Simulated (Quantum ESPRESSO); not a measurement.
# Magnetism of CrB₂ against volume

CrB₂ in the hexagonal space group P6/mmm; a = 2.970 Å and c = 3.070 Å. Three magnetic states were followed over a range of volumes, computed with PBE in Quantum ESPRESSO (a plane-wave cutoff of 544 eV and 10 × 10 × 10 k-points); the cell was scaled and nothing relaxed.

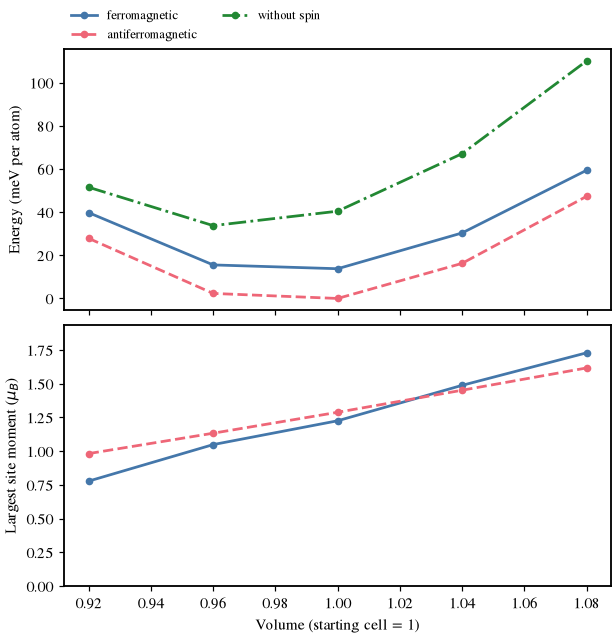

In the antiferromagnetic state 4 of 6 magnetic neighbours at 2.97 Å are antiparallel. Of the states tried, the antiferromagnetic one is lowest at every volume. In the antiferromagnetic state the largest moment grows from 0.98 to 1.62 μB as the cell expands from 0.92 to 1.08. The magnetic state wants more room: its energy is lowest near 0.99, that without spin near 0.97. This is the magnetovolume effect. The real crystal takes a spiral order below about 88 K (arXiv:1412.1629), which collinear runs can't give.

Wall times in the study that this comes from, which may hold more runs than are used here (Quantum ESPRESSO's pw.x, SCF, CrB2, cutoff 544.2 eV), all on 2 MPI ranks of Intel Xeon Platinum 8375C at 2.90GHz (Ice Lake), shared host:

| level | atoms | k-mesh | runs | wall time |
| --- | --- | --- | --- | --- |
| PBE, spin-polarised | 3 | 10×10×10 | 5 | 15 to 19 s each |
| PBE, spin-polarised | 6 | 10×5×10 | 5 | 74 to 84 s each |
| PBE | 3 | 10×10×10 | 5 | 6.7 to 8.8 s each |

[This study's Quantum ESPRESSO runs used version 7.5.]
